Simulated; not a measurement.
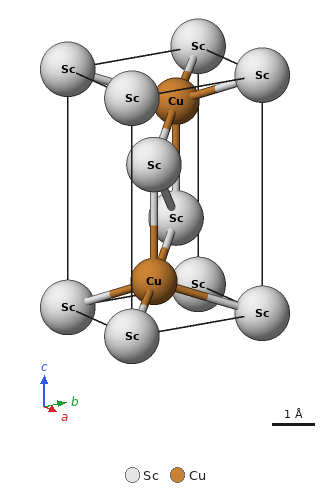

*The starting structure (ball-and-stick view of the cell of the calculation, seen slightly off an axis).*

**Geometry relaxation, with input and output: Sc3Cu2 (part 1 of 2)**

The run: geometry relaxation of Sc3Cu2 (P-3m1, 5 atoms in the cell). Method and program: DFT PBEsol, scalar-relativistic, plane waves, PAW, no spin polarisation.

The structure was made by swapping elements on the sites of another compound; it need not be a known phase. It belongs to a series of runs on one base structure; here: Al -> Sc on all its sites, cell and atoms relaxed.

Input file:
```yaml
crystal:
  lattice:
    - [4.7278913773, 0.0, 0.0]
    - [-2.3639456887, 4.0944740391, 0.0]
    - [0.0, 0.0, 5.7470634957]
  atoms:
    - { symbol: Sc, position: [0.0, 0.0, 0.0] }
    - { symbol: Sc, position: [0.3333333333, 0.6666666667, 0.3515059866] }
    - { symbol: Sc, position: [0.6666666667, 0.3333333333, 0.6484940134] }
    - { symbol: Cu, position: [0.3333333333, 0.6666666667, 0.8422899902] }
    - { symbol: Cu, position: [0.6666666667, 0.3333333333, 0.1577100098] }
basis:
  ecutwfc: 420
kpoints:
  mp_grid: { grid: [6, 6, 4] }
hamiltonian:
  xc: pbesol
scf:
  occupations: { method: gaussian, width: 0.1 }
output:
  forces: true
  stress: true
  eigenvalues: true
relax:
  adjacent_minimum: "off"
  f_tol: 0.05
  max_steps: 60
  cell: { stress_tol: 0.5 }
```

Launched with:
```bash
dft run input.yaml --threads 1 --pin off --max-ram 2560MiB --backend cpu --events-out ev --progress --plain --runs-dir out
```

The program's output:
```
Engine: dft, aarch64-unknown-linux-gnu
Pseudopotentials: kind: paw
Pseudopotential: Sc, paw, valence charge 11, recommended cutoff 420 eV (normal), Sc.paw
Pseudopotential: Cu, paw, valence charge 19, recommended cutoff 420 eV (normal), Cu.paw
Functional definition: PBEsol
  exchange = pbesol_x
  correlation = pbesol_c
Crystal: 5 atoms, lattice volume = 111.253 Å³
Basis set: ecut = 420 eV, 2173 PW (Γ), exchange–correlation on 64×64×80 points (8 copies of the dense FFT grid, shifted against one another)
Bands: 43, of which v1, the nominal top of the filled ones, is band 36 counted from 1 (35 counted from 0)
Symmetry: 12 space group operations
Space group: P-3m1 (ITA 164), of the structure as read, at distance tolerance 4.8e-5 Å
k-points: 24 of 144
Non-local potential: Sc, projectors of the file, l = 0: 3, l = 1: 2, l = 2: 3, l = 3: 1
Non-local potential: Cu, projectors of the file, l = 0: 3, l = 1: 2, l = 2: 3, l = 3: 1
PAW form: soft (Blöchl's): semilocal exchange-correlation on the pseudo side does not see the compensation charge
PAW frozen core: Sc, regenerated for the run's functional, and the local potential with it (the file was generated under x = pbe(κ = 0.804, μ = 0.2195149727645171), c = pbe(β = 0.06672455060314922))
PAW frozen core: Cu, regenerated for the run's functional, and the local potential with it (the file was generated under x = pbe(κ = 0.804, μ = 0.2195149727645171), c = pbe(β = 0.06672455060314922))
PAW one-centre angular grid: Sc, 590 points (default); XC on 64 Gauss nodes
PAW one-centre angular grid: Cu, 590 points (default); XC on 64 Gauss nodes
Initial density: superposition of atomic densities (neutral atoms: chi_scale 0, normalization atom), corrected by the library's trained network
Initial wavefunctions: pseudopotential atomic-orbital guess
Functional: x = pbesol(κ = 0.804, μ = 0.12345679012345678), c = pbesol(β = 0.046)
SCF iter   1: F=—  HF=-19511.542557 eV  |F-HF|=—  |Δ(HF+E_count)|=         —  Δρ=1.38e-2  dr2=1.52e-1  ethr=1.77e-3  ⟨swp⟩=4.6  Hψ=3266  notcnv=0
preconditioner: auto → Kerker (q_TF=auto, 2.532 Å⁻¹)  [metal: Δε(μ)=0.017 eV  Ē_g=3.652 eV  σ=0.100 eV  W_gap=0.10  n_scr=22 (ndim 8)  ℏωp=19.6 eV  f_vac=0.000  D(μ)=7.01/eV (n_scr^D=72)]
SCF iter   2: F=—  HF=-19511.519292 eV  |F-HF|=—  |Δ(HF+E_count)|=   2.33e-2  Δρ=2.62e-3  dr2=9.33e-3  ethr=2.13e-4  ⟨swp⟩=2.0  Hψ=1719  notcnv=0  defer=25
SCF iter   3: F=—  HF=-19511.516528 eV  |F-HF|=—  |Δ(HF+E_count)|=   2.76e-3  Δρ=1.89e-3  dr2=5.12e-3  ethr=1.31e-5  ⟨swp⟩=2.1  Hψ=1575  notcnv=0  defer=25
SCF iter   4: F=—  HF=-19511.515459 eV  |F-HF|=—  |Δ(HF+E_count)|=   1.07e-3  Δρ=3.93e-4  dr2=3.02e-4  ethr=7.21e-6  ⟨swp⟩=2.4  Hψ=1428  notcnv=0  defer=25
SCF iter   5: F=—  HF=-19511.515470 eV  |F-HF|=—  |Δ(HF+E_count)|=   1.14e-5  Δρ=1.50e-4  dr2=4.79e-5  ethr=4.25e-7  ⟨swp⟩=2.0  Hψ=1471  notcnv=0  defer=25
SCF iter   6: F=—  HF=-19511.515385 eV  |F-HF|=—  |Δ(HF+E_count)|=   8.53e-5  Δρ=4.23e-5  dr2=5.00e-6  ethr=6.74e-8  ⟨swp⟩=2.0  Hψ=1228  notcnv=0  defer=25
SCF iter   7: F=—  HF=-19511.515384 eV  |F-HF|=—  |Δ(HF+E_count)|=   4.70e-7  Δρ=3.69e-5  dr2=1.77e-6  ethr=7.04e-9  ⟨swp⟩=2.0  Hψ=1472  notcnv=0  defer=25
SCF iter   8: F=-19511.515384 eV  HF=-19511.515384 eV  |F-HF|=2.19e-8  |Δ(HF+E_count)|=   2.67e-7  Δρ=6.58e-6  dr2=6.24e-8  ethr=1.41e-10  ⟨swp⟩=7.3  Hψ=4282  notcnv=0
SCF 1 converged in 8 iterations: F = -19511.515384 eV  dr2 = 6.24e-8
  greatest PAW one-centre occupation: 1.000 electrons in one spin orbital (limit 2), on the Cu atom at site 4 (counted from 0), in its partial waves of l = 0
relax step   1: F+E_penalty+E_count = -19511.51538389 eV  Δ(F+E_penalty+E_count) = +0.000e0 eV  max|allowed force component| = 5.145e-1 eV/Å  Δτ_max = 0.0000 Å  P = -9.260 GPa  Ω = 111.253 Å³  (8 SCF iters, dr2 threshold 1.00e-7 eV, accepted)
Crystal: 5 atoms, lattice volume = 95.903 Å³
Basis set: ecut = 420 eV, 1873 PW (Γ), exchange–correlation on 64×64×80 points (8 copies of the dense FFT grid, shifted against one another)
Initial density: handed on by an earlier stage of this run
Initial wavefunctions: those handed on with the density
SCF iter   1: F=—  HF=-19512.644607 eV  |F-HF|=—  |Δ(HF+E_count)|=         —  Δρ=8.33e-2  dr2=5.47e0  ethr=3.10e-3  ⟨swp⟩=8.2  Hψ=3867  notcnv=0
preconditioner: auto → Kerker (q_TF=auto, 2.595 Å⁻¹)  [metal: Δε(μ)=0.006 eV  Ē_g=3.634 eV  σ=0.100 eV  W_gap=0.03  n_scr=22 (ndim 8)  ℏωp=21.1 eV  f_vac=0.000  D(μ)=7.39/eV (n_scr^D=84)]
SCF iter   2: F=—  HF=-19512.176912 eV  |F-HF|=—  |Δ(HF+E_count)|=   4.68e-1  Δρ=1.71e-2  dr2=3.93e-1  ethr=3.10e-3  ⟨swp⟩=2.0  Hψ=1709  notcnv=0  defer=23
SCF iter   3: F=—  HF=-19512.106525 eV  |F-HF|=—  |Δ(HF+E_count)|=   7.04e-2  Δρ=1.15e-2  dr2=1.58e-1  ethr=5.53e-4  ⟨swp⟩=2.0  Hψ=1139  notcnv=0  defer=26
SCF iter   4: F=—  HF=-19512.087195 eV  |F-HF|=—  |Δ(HF+E_count)|=   1.93e-2  Δρ=1.80e-3  dr2=5.52e-3  ethr=2.23e-4  ⟨swp⟩=2.0  Hψ=1317  notcnv=0  defer=26
SCF iter   5: F=—  HF=-19512.087963 eV  |F-HF|=—  |Δ(HF+E_count)|=   7.68e-4  Δρ=1.06e-3  dr2=8.11e-4  ethr=7.77e-6  ⟨swp⟩=2.0  Hψ=1587  notcnv=0  defer=26
SCF iter   6: F=—  HF=-19512.087891 eV  |F-HF|=—  |Δ(HF+E_count)|=   7.28e-5  Δρ=2.28e-4  dr2=4.06e-5  ethr=1.14e-6  ⟨swp⟩=2.0  Hψ=1177  notcnv=0  defer=26
SCF iter   7: F=—  HF=-19512.087897 eV  |F-HF|=—  |Δ(HF+E_count)|=   6.17e-6  Δρ=2.20e-5  dr2=6.91e-7  ethr=5.72e-8  ⟨swp⟩=2.0  Hψ=1416  notcnv=0  defer=26
SCF iter   8: F=-19512.087897 eV  HF=-19512.087897 eV  |F-HF|=9.91e-9  |Δ(HF+E_count)|=   7.65e-8  Δρ=5.65e-6  dr2=4.12e-8  ethr=7.04e-10  ⟨swp⟩=8.8  Hψ=4004  notcnv=0
SCF 2 converged in 8 iterations: F = -19512.087897 eV  dr2 = 4.12e-8
relax step   2: F+E_penalty+E_count = -19512.08789659 eV  Δ(F+E_penalty+E_count) = -5.725e-1 eV  max|allowed force component| = 2.630e-1 eV/Å  Δτ_max = 0.0643 Å  P = -0.432 GPa  Ω = 95.903 Å³  energy of the carried Pulay correction = +2.225e-3 eV  (8 SCF iters, dr2 threshold 5.00e-7 eV, accepted)
Crystal: 5 atoms, lattice volume = 94.424 Å³
iter 1 solved again at ethr=2.60e-4 eV; its pass at ethr=3.10e-3 eV (dr2=1.84e-1 eV) is discarded
SCF iter   1: F=—  HF=-19512.156359 eV  |F-HF|=—  |Δ(HF+E_count)|=         —  Δρ=1.60e-2  dr2=1.85e-1  ethr=2.60e-4  ⟨swp⟩=1.0  Hψ=4770  notcnv=0
preconditioner: auto → Kerker (q_TF=auto, 2.602 Å⁻¹)  [metal: Δε(μ)=0.007 eV  Ē_g=4.155 eV  σ=0.100 eV  W_gap=0.04  n_scr=22 (ndim 8)  ℏωp=21.3 eV  f_vac=0.000  D(μ)=5.26/eV (n_scr^D=52)]
SCF iter   2: F=—  HF=-19512.120722 eV  |F-HF|=—  |Δ(HF+E_count)|=   3.56e-2  Δρ=5.98e-3  dr2=2.55e-2  ethr=2.60e-4  ⟨swp⟩=2.0  Hψ=1458  notcnv=0
SCF iter   3: F=—  HF=-19512.110839 eV  |F-HF|=—  |Δ(HF+E_count)|=   9.88e-3  Δρ=3.55e-3  dr2=1.00e-2  ethr=3.59e-5  ⟨swp⟩=2.0  Hψ=1883  notcnv=0
SCF iter   4: F=—  HF=-19512.108945 eV  |F-HF|=—  |Δ(HF+E_count)|=   1.89e-3  Δρ=6.17e-4  dr2=2.16e-4  ethr=1.41e-5  ⟨swp⟩=2.0  Hψ=1771  notcnv=0
SCF iter   5: F=—  HF=-19512.109040 eV  |F-HF|=—  |Δ(HF+E_count)|=   9.42e-5  Δρ=1.14e-4  dr2=1.45e-5  ethr=3.04e-7  ⟨swp⟩=2.1  Hψ=1881  notcnv=0
SCF iter   6: F=—  HF=-19512.109042 eV  |F-HF|=—  |Δ(HF+E_count)|=   2.16e-6  Δρ=4.68e-5  dr2=3.37e-6  ethr=2.04e-8  ⟨swp⟩=2.0  Hψ=1277  notcnv=0
SCF iter   7: F=—  HF=-19512.109041 eV  |F-HF|=—  |Δ(HF+E_count)|=   4.75e-7  Δρ=2.04e-5  dr2=6.09e-7  ethr=4.74e-9  ⟨swp⟩=2.2  Hψ=1453  notcnv=0
SCF iter   8: F=-19512.109041 eV  HF=-19512.109041 eV  |F-HF|=3.26e-8  |Δ(HF+E_count)|=   6.92e-8  Δρ=5.43e-6  dr2=6.24e-8  ethr=7.04e-10  ⟨swp⟩=5.0  Hψ=3355  notcnv=0
SCF 3 converged in 8 iterations: F = -19512.109041 eV  dr2 = 6.24e-8
relax step   3: F+E_penalty+E_count = -19512.10904119 eV  Δ(F+E_penalty+E_count) = -2.114e-2 eV  max|allowed force component| = 1.187e-1 eV/Å  Δτ_max = 0.0576 Å  P = +0.487 GPa  Ω = 94.424 Å³  energy of the carried Pulay correction = +2.457e-3 eV  (8 SCF iters, dr2 threshold 5.00e-7 eV, accepted)
Crystal: 5 atoms, lattice volume = 94.773 Å³
iter 1 solved again at ethr=3.65e-5 eV; its pass at ethr=3.10e-3 eV (dr2=2.59e-2 eV) is discarded
SCF iter   1: F=—  HF=-19512.125676 eV  |F-HF|=—  |Δ(HF+E_count)|=         —  Δρ=5.59e-3  dr2=2.60e-2  ethr=3.65e-5  ⟨swp⟩=1.1  Hψ=4610  notcnv=0
preconditioner: auto → Kerker (q_TF=auto, 2.600 Å⁻¹)  [metal: Δε(μ)=0.044 eV  Ē_g=4.271 eV  σ=0.100 eV  W_gap=0.24  n_scr=22 (ndim 8)  ℏωp=21.2 eV  f_vac=0.000  D(μ)=4.53/eV (n_scr^D=40)]
SCF iter   2: F=—  HF=-19512.119736 eV  |F-HF|=—  |Δ(HF+E_count)|=   5.94e-3  Δρ=3.06e-3  dr2=8.45e-3  ethr=3.65e-5  ⟨swp⟩=1.0  Hψ=1032  notcnv=0
SCF iter   3: F=—  HF=-19512.117270 eV  |F-HF|=—  |Δ(HF+E_count)|=   2.47e-3  Δρ=9.40e-4  dr2=7.55e-4  ethr=1.19e-5  ⟨swp⟩=2.0  Hψ=1834  notcnv=0
SCF iter   4: F=—  HF=-19512.117160 eV  |F-HF|=—  |Δ(HF+E_count)|=   1.11e-4  Δρ=2.96e-4  dr2=1.04e-4  ethr=1.06e-6  ⟨swp⟩=2.0  Hψ=1292  notcnv=0
SCF iter   5: F=—  HF=-19512.117133 eV  |F-HF|=—  |Δ(HF+E_count)|=   2.61e-5  Δρ=5.84e-5  dr2=7.65e-6  ethr=1.46e-7  ⟨swp⟩=2.0  Hψ=1403  notcnv=0
SCF iter   6: F=-19512.117131 eV  HF=-19512.117132 eV  |F-HF|=1.88e-7  |Δ(HF+E_count)|=   1.93e-6  Δρ=1.16e-5  dr2=2.73e-7  ethr=7.04e-10  ⟨swp⟩=3.8  Hψ=4318  notcnv=0
SCF 4 converged in 6 iterations: F = -19512.117131 eV  dr2 = 2.73e-7
relax step   4: F+E_penalty+E_count = -19512.11713136 eV  Δ(F+E_penalty+E_count) = -8.090e-3 eV  max|allowed force component| = 2.871e-2 eV/Å  Δτ_max = 0.0294 Å  P = +0.265 GPa  Ω = 94.773 Å³  energy of the carried Pulay correction = +2.402e-3 eV  (6 SCF iters, dr2 threshold 5.00e-7 eV, accepted)
Basis set: ecut = 420 eV, 1873 PW (Γ), exchange–correlation on 60×60×80 points (8 copies of the dense FFT grid, shifted against one another)
Initial wavefunctions: pseudopotential atomic-orbital guess (no wavefunctions were taken with the density)
iter 1 solved again at ethr=7.44e-8 eV; its pass at ethr=3.10e-3 eV (dr2=5.28e-5 eV) is discarded
SCF iter   1: F=—  HF=-19512.114346 eV  |F-HF|=—  |Δ(HF+E_count)|=         —  Δρ=2.01e-4  dr2=5.30e-6  ethr=7.44e-8  ⟨swp⟩=3.2  Hψ=6096  notcnv=0
preconditioner: auto → Kerker (q_TF=auto, 2.600 Å⁻¹)  [metal: Δε(μ)=0.039 eV  Ē_g=4.249 eV  σ=0.100 eV  W_gap=0.21  n_scr=22 (ndim 8)  ℏωp=21.2 eV  f_vac=0.000  D(μ)=4.52/eV (n_scr^D=40)]
SCF iter   2: F=—  HF=-19512.114349 eV  |F-HF|=—  |Δ(HF+E_count)|=   3.06e-6  Δρ=1.62e-4  dr2=1.35e-5  ethr=7.46e-9  ⟨swp⟩=2.0  Hψ=1870  notcnv=0
SCF iter   3: F=—  HF=-19512.114349 eV  |F-HF|=—  |Δ(HF+E_count)|=   1.25e-7  Δρ=4.33e-5  dr2=3.75e-7  ethr=7.46e-9  ⟨swp⟩=2.0  Hψ=1317  notcnv=0
SCF iter   4: F=—  HF=-19512.114349 eV  |F-HF|=—  |Δ(HF+E_count)|=   2.78e-7  Δρ=5.17e-6  dr2=8.55e-9  ethr=5.28e-10  ⟨swp⟩=2.0  Hψ=1885  notcnv=0
SCF iter   5: F=—  HF=-19512.114349 eV  |F-HF|=—  |Δ(HF+E_count)|=   4.55e-8  Δρ=2.96e-6  dr2=8.74e-9  ethr=1.20e-11  ⟨swp⟩=2.0  Hψ=1887  notcnv=0
SCF iter   6: F=-19512.114349 eV  HF=-19512.114349 eV  |F-HF|=1.43e-9  |Δ(HF+E_count)|=  4.73e-10  Δρ=1.08e-6  dr2=1.13e-9  ethr=7.04e-12  ⟨swp⟩=2.8  Hψ=3413  notcnv=0
SCF 5 converged in 6 iterations: F = -19512.114349 eV  dr2 = 1.13e-9
relax step   5: F+E_penalty+E_count = -19512.11434916 eV  Δ(F+E_penalty+E_count) = +2.782e-3 eV  max|allowed force component| = 2.845e-2 eV/Å  Δτ_max = 0.0000 Å  P = +0.267 GPa  Ω = 94.773 Å³  stress off target by 4.94e-1 GPa  SCF on the basis re-selected at this cell (its energy is not comparable with the rows above)  (6 SCF iters)
```

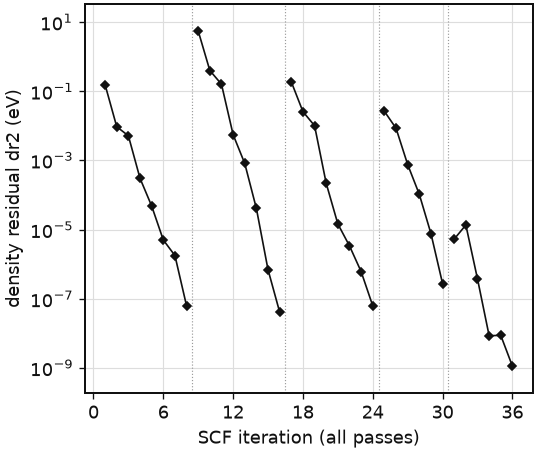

*Convergence of the self-consistent field: density residual dr2 against the SCF iteration. The dotted lines part the SCF passes of the relaxation: geometry steps, rejected trials and re-solves on a re-selected basis.*

The 5 passes take 6 to 8 iterations each, 36 in all.

The PBEsol cell relaxation behind this (5 atoms in its input) took 48 s of wall time on one thread of Arm Neoverse V1, with a peak memory of 0.42 GiB. The host was shared, so the time is rough. The program was a development build.
